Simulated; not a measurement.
# ²³Na MAS spectrum of paramagnetic NaMnF₄ at two spinning rates

NaMnF₄ in the monoclinic space group P2₁/c. Its Mn ions each carry a spin of 2, and some of their spin density reaches the other nuclei. That density was computed with PBEsol (U = 3.9 eV on Mn), relaxed atoms and all moments parallel, and scaled down to the polarisation that a field gives above the ordering temperature, as S(S + 1)/(T − θ), with θ set to zero, which leaves the size of the shifts rough. The spread of the sidebands comes from the dipole fields of the ions. The spectra are drawn for 4.7 T (53.0 MHz) and 340 K, with lines of a set width; real ones are often much broader and then run together.

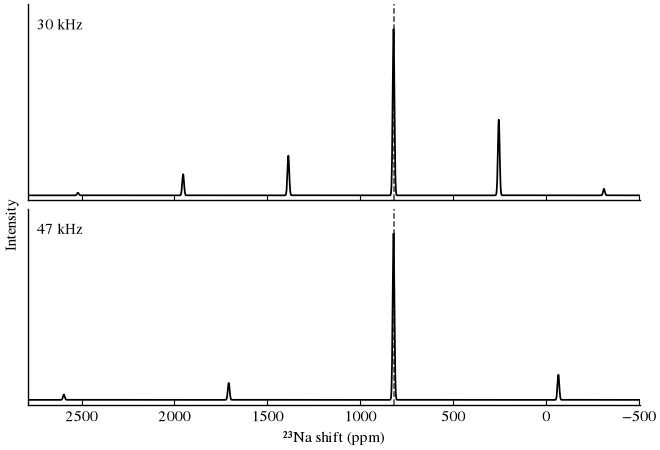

The isotropic line stands at 820 ppm (dashed) in both spectra. All others are sidebands, 566 ppm apart at 30 kHz and 887 ppm at 47 kHz, so they move when the rate changes and give themselves away. Faster spinning also leaves fewer of them. Orbital shifts and those from an anisotropic g aren't included. Quadrupolar couplings are left out too.

Cost of the run (SCF and fields at the nuclei, PBEsol+U, spin-polarised, NaMnF4, 12 atoms, k-mesh 4×4×4, cutoff 420 eV): 15 s of wall time on 4 threads of Arm Neoverse V2, shared host.
